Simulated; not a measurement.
# Nb2O5: one candidate structure, part 2 of 3

Aim: relax Nb2O5 from this start, structure listed in a database for this formula (C2/m, No. 12), and see where it ends.

DFT r2SCAN, scalar-relativistic, plane waves, PAW. Earlier steps stand in the parts before.

## Step 3: Rough relaxation on the coarse mesh

Input file input.yaml:

```yaml
crystal:
  lattice:
    - [6.50374274, -1.9294121456, 0.0]
    - [6.50374274, 1.9294121456, 0.0]
    - [-0.0588419204, 0.0, 4.0181868313]
  atoms:
    - { symbol: Nb, position: [0.85347898, 0.85347898, 0.93193928] }
    - { symbol: Nb, position: [0.14652102, 0.14652102, 0.06806072] }
    - { symbol: O, position: [0.850962, 0.850962, 0.48437345] }
    - { symbol: O, position: [0.149038, 0.149038, 0.51562655] }
    - { symbol: O, position: [0.0, 0.0, 0.0] }
    - { symbol: O, position: [0.68510162, 0.68510162, 0.00543203] }
    - { symbol: O, position: [0.31489838, 0.31489838, 0.99456797] }
basis:
  ecutwfc: 500
kpoints:
  mp_grid: { grid: [6, 6, 4] }
hamiltonian:
  xc: r2scan
scf:
  occupations: { method: gaussian, width: 0.1 }
  lower_state_search: "off"
output:
  forces: true
  stress: true
  eigenvalues: true
relax:
  adjacent_minimum: "off"
  f_tol: 0.04
  max_steps: 70
  cell: { stress_tol: 0.4 }
```

The run is started by

```console
dft run input.yaml --threads 1 --pin off --max-ram 3072MiB --backend cpu --events-out ev --progress --plain --runs-dir out
```

Output:

```text
Warning: RAYON_NUM_THREADS=1 ignored (pool sized by the plan → 1); use --threads N
Engine: dft, x86_64-unknown-linux-gnu
Pseudopotentials: kind: paw
Pseudopotential: Nb, paw, valence charge 13, recommended cutoff 500 eV (meta_gga), Nb.paw
Pseudopotential: O, paw, valence charge 6, recommended cutoff 500 eV (meta_gga), O.paw
Functional definition: r2SCAN
  parameter k0 = 0.174
  parameter k1 = 0.065
  parameter a1 = 4.9479
  exchange = r2scan_x(k0 = k0, k1 = k1, a1 = a1)
  correlation = r2scan_c
Crystal: 7 atoms, lattice volume = 100.844 Å³
Basis set: ecut = 500 eV, 2557 PW (Γ), exchange–correlation on 200×200×120 points (64 copies of the dense FFT grid, shifted against one another)
Bands: 35, of which v1, the nominal top of the filled ones, is band 28 counted from 1 (27 counted from 0)
Symmetry: 4 space group operations
Space group: C2/m (ITA 12), of the structure as read, at distance tolerance 4.7e-5 Å
k-points: 47 of 144
Non-local potential: Nb, projectors of the file, l = 0: 3, l = 1: 2, l = 2: 2, l = 3: 1
Non-local potential: O, projectors of the file, l = 0: 2, l = 1: 2, l = 2: 1
PAW form: soft (Blöchl's): semilocal exchange-correlation on the pseudo side does not see the compensation charge
PAW frozen core: Nb, regenerated for the run's functional (the file was generated under x = pbe(κ = 0.804, μ = 0.2195149727645171), c = pbe(β = 0.06672455060314922))
PAW frozen core: O, regenerated for the run's functional (the file was generated under x = pbe(κ = 0.804, μ = 0.2195149727645171), c = pbe(β = 0.06672455060314922))
PAW one-centre angular grid: Nb, 590 points (default); XC on 160 Gauss nodes
PAW one-centre angular grid: O, 302 points (default); XC on 160 Gauss nodes
Initial density: superposition of atomic densities (neutral atoms: chi_scale 0, normalization atom), corrected by the library's trained network
Initial wavefunctions: pseudopotential atomic-orbital guess
Functional: x = r2scan, c = r2scan; τ floored in thin density (d = 2e-4 eV/Å³)
SCF iter   1: F=-11977.021384 eV  HF=-11977.287738 eV  |F-HF|=2.66e-1  |Δ(HF+E_count)|=         —  Δρ=1.70e-2  dr2=4.01e-1  dr2_τ=4.97e-1  ethr=1.77e-3  ⟨swp⟩=5.8  Hψ=6698  notcnv=0
preconditioner: auto → Resta (q_TF=auto, 2.474 Å⁻¹)  ε∞=5.2  [insulator: Δε(μ)=2.952 eV  Ē_g=11.465 eV  σ=0.100 eV  W_gap=1.00  n_scr=28 (ndim 8)  ℏωp=23.4 eV  f_vac=0.165  D(μ)=0.00/eV (n_scr^D=0)  ε∞_Penn≈5.2]
SCF iter   2: F=-11977.253183 eV  HF=-11977.271417 eV  |F-HF|=1.82e-2  |Δ(HF+E_count)|=   1.63e-2  Δρ=8.74e-3  dr2=3.19e-2  dr2_τ=2.68e-2  ethr=7.16e-4  ⟨swp⟩=2.7  Hψ=3327  notcnv=0  defer=60
SCF iter   3: F=-11977.264835 eV  HF=-11977.267569 eV  |F-HF|=2.73e-3  |Δ(HF+E_count)|=   3.85e-3  Δρ=3.30e-3  dr2=7.15e-3  dr2_τ=6.64e-4  ethr=5.70e-5  ⟨swp⟩=2.0  Hψ=2628  notcnv=0  defer=60
SCF iter   4: F=-11977.266634 eV  HF=-11977.267061 eV  |F-HF|=4.27e-4  |Δ(HF+E_count)|=   5.08e-4  Δρ=1.30e-3  dr2=1.16e-3  dr2_τ=1.64e-4  ethr=1.28e-5  ⟨swp⟩=2.7  Hψ=3105  notcnv=0  defer=60
SCF iter   5: F=-11977.267064 eV  HF=-11977.267029 eV  |F-HF|=3.52e-5  |Δ(HF+E_count)|=   3.17e-5  Δρ=3.26e-4  dr2=9.46e-5  dr2_τ=1.37e-5  ethr=2.07e-6  ⟨swp⟩=2.0  Hψ=2542  notcnv=0  defer=60
SCF iter   6: F=-11977.267213 eV  HF=-11977.267214 eV  |F-HF|=1.36e-6  |Δ(HF+E_count)|=   1.85e-4  Δρ=9.94e-5  dr2=1.65e-5  dr2_τ=1.35e-6  ethr=1.69e-7  ⟨swp⟩=2.8  Hψ=2951  notcnv=0  defer=60
SCF iter   7: F=-11977.267216 eV  HF=-11977.267218 eV  |F-HF|=1.26e-6  |Δ(HF+E_count)|=   3.73e-6  Δρ=6.60e-5  dr2=4.56e-6  dr2_τ=5.12e-7  ethr=2.95e-8  ⟨swp⟩=2.0  Hψ=2389  notcnv=0  defer=60
SCF iter   8: F=-11977.267218 eV  HF=-11977.267218 eV  |F-HF|=1.70e-7  |Δ(HF+E_count)|=   4.65e-7  Δρ=2.08e-5  dr2=5.89e-7  dr2_τ=7.53e-8  ethr=8.14e-9  ⟨swp⟩=2.0  Hψ=2485  notcnv=0  defer=60
SCF iter   9: F=-11977.267219 eV  HF=-11977.267219 eV  |F-HF|=9.82e-8  |Δ(HF+E_count)|=   3.15e-7  Δρ=4.61e-6  dr2=4.15e-8  dr2_τ=1.87e-9  ethr=1.79e-10  ⟨swp⟩=9.5  Hψ=6214  notcnv=0
SCF 1 converged in 9 iterations: F = -11977.267219 eV  dr2 = 4.15e-8
relax step   1: F+E_penalty+E_count = -11977.26721860 eV  Δ(F+E_penalty+E_count) = +0.000e0 eV  max|allowed force component| = 7.757e-1 eV/Å  Δτ_max = 0.0000 Å  P = -5.967 GPa  Ω = 100.844 Å³  (9 SCF iters, dr2 threshold 1.00e-7 eV, accepted)
Crystal: 7 atoms, lattice volume = 97.800 Å³
Basis set: ecut = 500 eV, 2461 PW (Γ), exchange–correlation on 200×200×120 points (64 copies of the dense FFT grid, shifted against one another)
Initial density: handed on by an earlier stage of this run
Initial wavefunctions: those handed on with the density
iter 1 solved again at ethr=3.34e-5 eV; its pass at ethr=3.10e-3 eV (dr2=1.87e-2 eV) is discarded
SCF iter   1: F=-11977.317274 eV  HF=-11977.276266 eV  |F-HF|=4.10e-2  |Δ(HF+E_count)|=         —  Δρ=5.00e-3  dr2=1.99e-2  dr2_τ=9.91e-2  ethr=3.34e-5  ⟨swp⟩=1.0  Hψ=9013  notcnv=0
preconditioner: auto → Resta (q_TF=auto, 2.486 Å⁻¹)  ε∞=5.3  [insulator: Δε(μ)=2.715 eV  Ē_g=11.468 eV  σ=0.100 eV  W_gap=1.00  n_scr=26 (ndim 8)  ℏωp=23.7 eV  f_vac=0.157  D(μ)=0.00/eV (n_scr^D=0)  ε∞_Penn≈5.3]
SCF iter   2: F=-11977.325091 eV  HF=-11977.326264 eV  |F-HF|=1.17e-3  |Δ(HF+E_count)|=   5.00e-2  Δρ=2.11e-3  dr2=4.06e-3  dr2_τ=4.65e-4  ethr=3.34e-5  ⟨swp⟩=2.0  Hψ=3332  notcnv=0
SCF iter   3: F=-11977.325921 eV  HF=-11977.326027 eV  |F-HF|=1.06e-4  |Δ(HF+E_count)|=   2.38e-4  Δρ=7.56e-4  dr2=6.49e-4  dr2_τ=9.33e-5  ethr=7.25e-6  ⟨swp⟩=2.6  Hψ=3066  notcnv=0
SCF iter   4: F=-11977.326175 eV  HF=-11977.326167 eV  |F-HF|=7.29e-6  |Δ(HF+E_count)|=   1.41e-4  Δρ=3.17e-4  dr2=1.07e-4  dr2_τ=1.15e-5  ethr=1.16e-6  ⟨swp⟩=2.0  Hψ=2457  notcnv=0
SCF iter   5: F=-11977.326191 eV  HF=-11977.326197 eV  |F-HF|=5.77e-6  |Δ(HF+E_count)|=   2.96e-5  Δρ=1.96e-4  dr2=4.20e-5  dr2_τ=4.58e-6  ethr=1.91e-7  ⟨swp⟩=2.0  Hψ=2452  notcnv=0
SCF iter   6: F=-11977.326209 eV  HF=-11977.326205 eV  |F-HF|=4.19e-6  |Δ(HF+E_count)|=   8.06e-6  Δρ=6.01e-5  dr2=4.57e-6  dr2_τ=4.08e-7  ethr=7.50e-8  ⟨swp⟩=2.0  Hψ=2452  notcnv=0
SCF iter   7: F=-11977.326210 eV  HF=-11977.326210 eV  |F-HF|=7.75e-8  |Δ(HF+E_count)|=   5.15e-6  Δρ=3.36e-5  dr2=1.34e-6  dr2_τ=1.29e-7  ethr=8.16e-9  ⟨swp⟩=2.0  Hψ=2564  notcnv=0
SCF iter   8: F=-11977.326211 eV  HF=-11977.326211 eV  |F-HF|=2.72e-8  |Δ(HF+E_count)|=   5.86e-7  Δρ=1.32e-5  dr2=1.54e-7  dr2_τ=1.88e-8  ethr=1.25e-9  ⟨swp⟩=5.5  Hψ=6195  notcnv=0
SCF 2 converged in 8 iterations: F = -11977.326211 eV  dr2 = 1.54e-7
relax step   2: F+E_penalty+E_count = -11977.32621079 eV  Δ(F+E_penalty+E_count) = -5.899e-2 eV  max|allowed force component| = 6.966e-2 eV/Å  Δτ_max = 0.0118 Å  P = +0.555 GPa  Ω = 97.800 Å³  energy of the carried Pulay correction = +1.664e-3 eV  (8 SCF iters, dr2 threshold 7.00e-7 eV, accepted)
Crystal: 7 atoms, lattice volume = 98.144 Å³
Basis set: ecut = 500 eV, 2477 PW (Γ), exchange–correlation on 200×200×120 points (64 copies of the dense FFT grid, shifted against one another)
iter 1 solved again at ethr=1.08e-6 eV; its pass at ethr=3.10e-3 eV (dr2=6.07e-4 eV) is discarded
SCF iter   1: F=-11977.326840 eV  HF=-11977.326067 eV  |F-HF|=7.73e-4  |Δ(HF+E_count)|=         —  Δρ=8.34e-4  dr2=5.13e-4  dr2_τ=2.68e-3  ethr=1.08e-6  ⟨swp⟩=2.0  Hψ=8532  notcnv=0
preconditioner: auto → Resta (q_TF=auto, 2.485 Å⁻¹)  ε∞=5.3  [insulator: Δε(μ)=2.704 eV  Ē_g=11.428 eV  σ=0.100 eV  W_gap=1.00  n_scr=26 (ndim 8)  ℏωp=23.7 eV  f_vac=0.163  D(μ)=0.00/eV (n_scr^D=0)  ε∞_Penn≈5.3]
SCF iter   2: F=-11977.327091 eV  HF=-11977.327098 eV  |F-HF|=7.84e-6  |Δ(HF+E_count)|=   1.03e-3  Δρ=3.50e-4  dr2=6.44e-5  dr2_τ=2.64e-5  ethr=9.16e-7  ⟨swp⟩=2.0  Hψ=2780  notcnv=0
SCF iter   3: F=-11977.327103 eV  HF=-11977.327104 eV  |F-HF|=1.33e-6  |Δ(HF+E_count)|=   5.46e-6  Δρ=1.87e-4  dr2=2.14e-5  dr2_τ=2.50e-6  ethr=1.15e-7  ⟨swp⟩=2.4  Hψ=2333  notcnv=0
SCF iter   4: F=-11977.327106 eV  HF=-11977.327106 eV  |F-HF|=6.99e-7  |Δ(HF+E_count)|=   2.42e-6  Δρ=5.11e-5  dr2=2.08e-6  dr2_τ=3.85e-7  ethr=3.82e-8  ⟨swp⟩=2.0  Hψ=2457  notcnv=0
SCF iter   5: F=-11977.327106 eV  HF=-11977.327106 eV  |F-HF|=1.47e-7  |Δ(HF+E_count)|=   6.63e-8  Δρ=1.72e-5  dr2=2.99e-7  dr2_τ=2.64e-8  ethr=1.25e-9  ⟨swp⟩=5.5  Hψ=6533  notcnv=0
SCF 3 converged in 5 iterations: F = -11977.327106 eV  dr2 = 2.99e-7
relax step   3: F+E_penalty+E_count = -11977.32710650 eV  Δ(F+E_penalty+E_count) = -8.957e-4 eV  max|allowed force component| = 7.169e-2 eV/Å  Δτ_max = 0.0031 Å  P = -0.029 GPa  Ω = 98.144 Å³  energy of the carried Pulay correction = +1.474e-3 eV  (5 SCF iters, dr2 threshold 7.00e-7 eV, accepted)
Crystal: 7 atoms, lattice volume = 98.249 Å³
Basis set: ecut = 500 eV, 2471 PW (Γ), exchange–correlation on 200×200×120 points (64 copies of the dense FFT grid, shifted against one another)
iter 1 solved again at ethr=2.25e-6 eV; its pass at ethr=3.10e-3 eV (dr2=1.26e-3 eV) is discarded
SCF iter   1: F=-11977.326382 eV  HF=-11977.320049 eV  |F-HF|=6.33e-3  |Δ(HF+E_count)|=         —  Δρ=1.36e-3  dr2=1.23e-3  dr2_τ=2.01e-2  ethr=2.25e-6  ⟨swp⟩=2.0  Hψ=8873  notcnv=0
preconditioner: auto → Resta (q_TF=auto, 2.484 Å⁻¹)  ε∞=5.3  [insulator: Δε(μ)=2.743 eV  Ē_g=11.440 eV  σ=0.100 eV  W_gap=1.00  n_scr=26 (ndim 8)  ℏωp=23.7 eV  f_vac=0.162  D(μ)=0.00/eV (n_scr^D=0)  ε∞_Penn≈5.3]
SCF iter   2: F=-11977.327263 eV  HF=-11977.327278 eV  |F-HF|=1.47e-5  |Δ(HF+E_count)|=   7.23e-3  Δρ=8.82e-4  dr2=2.93e-4  dr2_τ=1.03e-4  ethr=2.19e-6  ⟨swp⟩=2.0  Hψ=3149  notcnv=0
SCF iter   3: F=-11977.327470 eV  HF=-11977.327444 eV  |F-HF|=2.63e-5  |Δ(HF+E_count)|=   1.66e-4  Δρ=4.51e-4  dr2=7.37e-5  dr2_τ=1.99e-5  ethr=5.24e-7  ⟨swp⟩=2.0  Hψ=2413  notcnv=0
SCF iter   4: F=-11977.327481 eV  HF=-11977.327478 eV  |F-HF|=2.56e-6  |Δ(HF+E_count)|=   3.43e-5  Δρ=1.50e-4  dr2=9.31e-6  dr2_τ=2.24e-6  ethr=1.32e-7  ⟨swp⟩=2.3  Hψ=2933  notcnv=0
SCF iter   5: F=-11977.327482 eV  HF=-11977.327482 eV  |F-HF|=2.09e-8  |Δ(HF+E_count)|=   3.87e-6  Δρ=2.83e-5  dr2=6.55e-7  dr2_τ=5.40e-8  ethr=1.66e-8  ⟨swp⟩=2.7  Hψ=3020  notcnv=0
SCF iter   6: F=-11977.327482 eV  HF=-11977.327482 eV  |F-HF|=1.62e-7  |Δ(HF+E_count)|=   2.18e-7  Δρ=1.64e-5  dr2=2.60e-7  dr2_τ=2.98e-8  ethr=5.74e-10  ⟨swp⟩=5.3  Hψ=6385  notcnv=0
SCF 4 converged in 6 iterations: F = -11977.327482 eV  dr2 = 2.60e-7
relax step   4: F+E_penalty+E_count = -11977.32748193 eV  Δ(F+E_penalty+E_count) = -3.754e-4 eV  max|allowed force component| = 2.548e-2 eV/Å  Δτ_max = 0.0105 Å  P = -0.027 GPa  Ω = 98.249 Å³  energy of the carried Pulay correction = +1.416e-3 eV  (6 SCF iters, dr2 threshold 3.21e-7 eV, accepted)
Initial wavefunctions: pseudopotential atomic-orbital guess (no wavefunctions were taken with the density)
iter 1 solved again at ethr=5.12e-8 eV; its pass at ethr=3.10e-3 eV (dr2=2.87e-5 eV) is discarded
SCF iter   1: F=-11977.325805 eV  HF=-11977.325804 eV  |F-HF|=1.39e-6  |Δ(HF+E_count)|=         —  Δρ=9.18e-5  dr2=1.05e-6  dr2_τ=4.96e-6  ethr=5.12e-8  ⟨swp⟩=3.5  Hψ=11809  notcnv=0
preconditioner: auto → Resta (q_TF=auto, 2.484 Å⁻¹)  ε∞=5.3  [insulator: Δε(μ)=2.754 eV  Ē_g=11.448 eV  σ=0.100 eV  W_gap=1.00  n_scr=26 (ndim 8)  ℏωp=23.7 eV  f_vac=0.162  D(μ)=0.00/eV (n_scr^D=0)  ε∞_Penn≈5.3]
SCF iter   2: F=-11977.325941 eV  HF=-11977.325941 eV  |F-HF|=3.63e-7  |Δ(HF+E_count)|=   1.37e-4  Δρ=4.74e-5  dr2=2.75e-7  dr2_τ=2.70e-7  ethr=1.88e-9  ⟨swp⟩=2.0  Hψ=2533  notcnv=0
SCF iter   3: F=-11977.325941 eV  HF=-11977.325941 eV  |F-HF|=9.92e-9  |Δ(HF+E_count)|=   3.78e-7  Δρ=1.55e-5  dr2=7.54e-8  dr2_τ=3.96e-8  ethr=4.92e-10  ⟨swp⟩=2.0  Hψ=2472  notcnv=0
SCF iter   4: F=-11977.325942 eV  HF=-11977.325942 eV  |F-HF|=1.02e-9  |Δ(HF+E_count)|=   2.57e-8  Δρ=1.55e-6  dr2=3.42e-9  dr2_τ=2.43e-10  ethr=8.00e-12  ⟨swp⟩=3.1  Hψ=6946  notcnv=0
SCF 5 converged in 4 iterations: F = -11977.325942 eV  dr2 = 3.42e-9
relax step   5: F+E_penalty+E_count = -11977.32594152 eV  Δ(F+E_penalty+E_count) = +1.540e-3 eV  max|allowed force component| = 2.507e-2 eV/Å  Δτ_max = 0.0000 Å  P = -0.014 GPa  Ω = 98.249 Å³  stress off target by 2.45e-1 GPa  SCF on the basis re-selected at this cell (its energy is not comparable with the rows above)  (4 SCF iters)
basis re-selected at this cell: Δ(F+E_penalty+E_count) = +1.540e-3 eV, ΔP = +0.013 GPa vs the last step (what re-selecting the basis moved, of the pressure what is left beyond the Pulay correction that the steps carried, after the strain that the cell walked since its last selection, with what the two solves' SCF thresholds leave and, on support functions, any second-order correction that the steps lacked; it is no measure of the basis error at this ecutwfc). This SCF's stress stands 2.45e-1 GPa from its target on what of the cell is left free (relax.cell.stress_tol is 4.00e-1 GPa) and its largest allowed force component is 2.51e-2 eV/Å (relax.f_tol is 4.00e-2 eV/Å): within both
SCF converged after 4 iterations
Free energy (F): -11977.325942 eV
Harris-Foulkes:  -11977.325942 eV  (|F-HF|=1.02e-9)
Internal energy: -11977.325942 eV  (E = F + TS)
E sigma→0 (E₀):  -11977.325942 eV
Fermi energy:    7.311034 eV
--- Per-component energies (eV) ---
  E_band       = -533.404898
  E_kinetic    = 1665.208577
  E_local      = -4728.553903  (includes V_loc(G=0)·N_el)
  E_nonlocal   = 464.841423
  E_hartree    = 1699.129306
  E_xc         = -705.697644
  E_vxc        = -1000.909487  (∫ρ·V_xc dr)
  E_paw        = -6976.760085  (= ΣΔE_a)
  E_vpaw       = -396.207309  (= ΣTr[D̂ρ^β])
  E_aug_tail   = 0.005262  (compensation charges beyond the density's cutoff)
  E_vtau       = 63.951066  (kinetic-family band-sum trace: ∫τ·v_τ [+ j·A + Jᵃ·Aᵃ] dr)
  E_ewald      = -3394.954312
  E_core_change = -0.544566  (= ΣΔE_core)
  E_smearing   = -0.000000  (= −TS)
  E_closure    = -0.000000  (closes the sum)
  Σ components = -11977.325942   (vs F -11977.325942, Δ=0.00e0)
--- Forces (eV/Å), atoms counted from 1 ---
  atom   1  Nb    -0.00792058    -0.00000000    -0.01433292
  atom   2  Nb     0.00792058     0.00000000     0.01433292
  atom   3  O      0.00891388    -0.00000000     0.02506996
  atom   4  O     -0.00891388     0.00000000    -0.02506996
  atom   5  O      0.00000000     0.00000000     0.00000000
  atom   6  O      0.00035734     0.00000000     0.00577672
  atom   7  O     -0.00035734    -0.00000000    -0.00577672
  max |Σ_I F_I| component: 4.34e-18 eV/Å
--- Stress (GPa, compression-positive) ---
        0.157924       0.000000       0.001517
        0.000000       0.045670       0.000000
        0.001518       0.000000      -0.244786
  P = ⅓ Tr σ = -0.0137 GPa (-0.137 kbar)
--- Band table (eV; the first three rows and the last of 47) ---
  k-point 0: bands = ["-50.4821", "-50.4574", "-26.1410", "-25.9706", "-25.9590", "-25.8524", "-25.7791", "-25.7783", "-12.8468", "-12.2856", "-11.5380", "-11.4706", "-11.4168", "1.2909", "1.4078", "1.4603", "3.0683", "3.1100", "3.6004", "3.8573", "3.9539", "4.2046", "4.4576", "4.4682", "4.7245", "4.8378", "4.9908", "5.1714", "8.9223", "9.2989", "9.5851", "10.8269", "11.0583", "11.7131", "11.9107"]
  k-point 1: bands = ["-50.4809", "-50.4563", "-26.1382", "-26.0435", "-26.0283", "-25.8499", "-25.7775", "-25.7770", "-12.8020", "-12.2724", "-11.5125", "-11.0072", "-10.8925", "1.1840", "1.3616", "1.3691", "2.0620", "2.3503", "2.8400", "3.0761", "3.5354", "3.8541", "4.1070", "4.2862", "4.4022", "4.6670", "4.7419", "5.3259", "9.6032", "10.2269", "10.5068", "11.3286", "11.3739", "11.7605", "12.6990"]
  k-point 2: bands = ["-50.4797", "-50.4552", "-26.1368", "-26.1146", "-26.0949", "-25.8474", "-25.7762", "-25.7748", "-12.7707", "-12.2622", "-11.5054", "-10.4402", "-10.2953", "0.5277", "0.9745", "1.3248", "1.3706", "1.3985", "1.9918", "2.8999", "3.3006", "3.7660", "3.7739", "3.9570", "4.1499", "4.6258", "4.8145", "5.7356", "10.0189", "11.0436", "11.3818", "11.8998", "11.9472", "12.0703", "13.3139"]
  k-point 46: bands = ["-50.4772", "-50.4577", "-26.1225", "-26.1081", "-25.9869", "-25.9118", "-25.8520", "-25.7700", "-12.6268", "-12.3008", "-11.5991", "-10.4266", "-10.3092", "0.3782", "0.7607", "0.9062", "1.1797", "2.0138", "2.3686", "2.9163", "3.3968", "3.4793", "3.5981", "4.3604", "4.4382", "4.4555", "4.8919", "5.8079", "9.7895", "11.0592", "11.2216", "11.6636", "11.7961", "12.1885", "12.2390"]
--- Relaxed structure (4 steps of the walk, 4 accepted, 1 SCFs on fresh bases) ---
  F+E_penalty+E_count = -11977.32594152 eV   max|allowed force component| = 2.507e-2 eV/Å   (the final SCF, on the basis selected at the relaxed cell)
  cell:  # Å, volume = 98.2485 Å³
    - [6.439006273975356, -1.9119474326659753, 0.0053674868076993565]
    - [6.439006273975356, 1.9119474326659753, 0.0053674868076993565]
    - [-0.05494004669386484, 0.0, 3.9902136953867373]
  atoms:
    - { symbol: Nb, position: [0.8535518982193385, 0.8535518982193385, 0.9319037679809501] }
    - { symbol: Nb, position: [0.14644810178066153, 0.14644810178066153, 0.06809623201904981] }
    - { symbol: O, position: [0.8507803800705406, 0.8507803800705406, 0.48764251537271247] }
    - { symbol: O, position: [0.14921961992945945, 0.14921961992945945, 0.5123574846272873] }
    - { symbol: O, position: [1.2081824739873667e-21, 1.2081824739873667e-21, 3.854624763445262e-21] }
    - { symbol: O, position: [0.6846665551145735, 0.6846665551145735, 0.003930125627469196] }
    - { symbol: O, position: [0.31533344488542653, 0.31533344488542653, 0.9960698743725307] }
```

Run time: 2.4 min. Hardware: 1 thread of AMD EPYC 7R43 (Zen 3), shared host; peak memory 0.84 GiB.

The steps of the relaxation:

```
step  E - E(step 1) (eV/cell)  largest force component (eV/Å)  pressure (GPa)  volume (Å³)
   1                   0.0000                          0.7757           -5.97       100.84
   2                  -0.0590                          0.0697            0.55        97.80
   3                  -0.0599                          0.0717           -0.03        98.14
   4                  -0.0603                          0.0255           -0.03        98.25
   5                  -0.0587                          0.0251           -0.01        98.25
```

Step 1 is the start. Step 5 repeats the geometry before it on a plane-wave basis chosen anew for that cell, so its energy need not be comparable with the rows above.

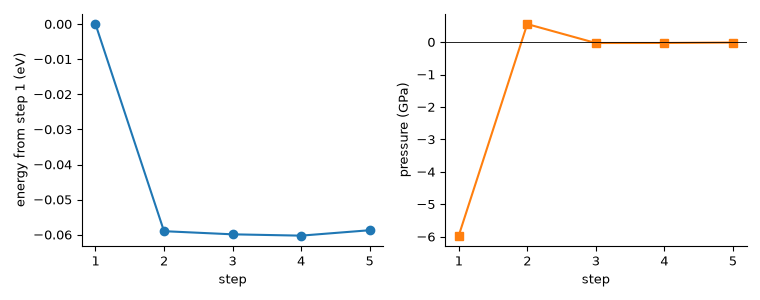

Energy and pressure along the relaxation.

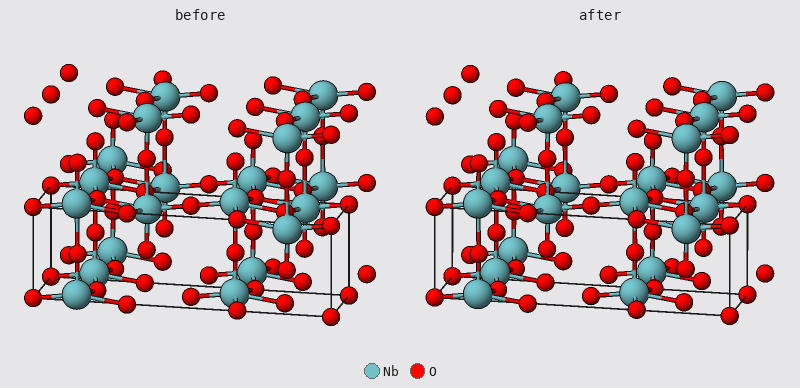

The structure before (left) and after (right) the relaxation, drawn at the same scale.

Lengths and angles in the start's conventional setting:

|  | before | after | change |
| --- | --- | --- | --- |
| a (Å) | 13.007 | 12.878 | -1.0 % |
| b (Å) | 3.859 | 3.824 | -0.9 % |
| c (Å) | 4.019 | 3.991 | -0.7 % |
| β (°) | 90.84 | 90.74 | -0.1 % |
| volume (Å³/atom) | 14.41 | 14.04 | -2.6 % |
| shortest distance (Å) | 1.798 | 1.773 | -1.4 % |
| space group (0.01 Å) | C2/m | C2/m | same |

Forces and stress were held to the start's 4 operations: a distortion of lower symmetry was not tested.

[end of part 2 of 3]
